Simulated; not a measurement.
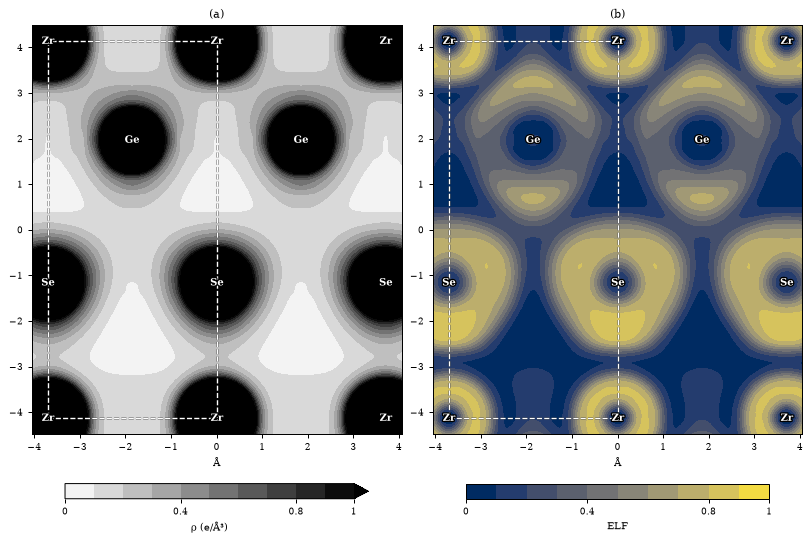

Figure. ZrGeSe. (a) valence charge density (pseudo); (b) electron localisation function on the (010) plane of the conventional cell.

Space group P4/nmm; computed pressure about 2 GPa in this cell.

Level of theory: DFT r2SCAN, scalar-relativistic, plane waves, PAW.

The density is the valence pseudo-density of a PAW calculation; it isn't the true density close to the nuclei.

```
Zr Ge Se
1.0
     3.70600    0.00000    0.00000
     0.00000    3.70600    0.00000
     0.00000    0.00000    8.27100
Zr Ge Se
2 2 2
Direct
  0.00000 0.50000 0.26233
  0.50000 0.00000 0.73767
  0.00000 0.00000 0.00000
  0.50000 0.50000 0.00000
  0.00000 0.50000 0.62164
  0.50000 0.00000 0.37836
```

Question: What do the fields say about this system?

Answer: The section cuts through Zr, Ge and Se sites. Zr–Ge (2.85 Å): ρ is about 0.29 e/Å³ halfway; the ELF peaks at about 0.65 in the valence shell of Ge, 1.2 Å from its nucleus, and is about 0.45 at the midpoint. Zr–Se (2.97 Å): ρ is about 0.24 e/Å³ halfway; the ELF is about 0.45 at the midpoint. Between the atoms the lowest density in this plane is 0.04 e/Å³. The features right at Zr lie inside the PAW spheres, where the map follows smoothed inner orbitals and isn't to be read closely.

Question: Does the calculation make it a metal, or give it a gap?

Answer: It is metallic or semimetallic at this level of theory: no gap opens.

The r2SCAN relaxation behind this (6 atoms in its input) took 2.9 min of wall time on one thread of Arm Neoverse V2, with a peak memory of 1 GiB. Launch command: `dft run input.yaml --threads 1 --pin off --max-ram 2560MiB --backend cpu --events-out ev --progress --plain --runs-dir out`. The host was shared, so the time is rough. The program was a development build.
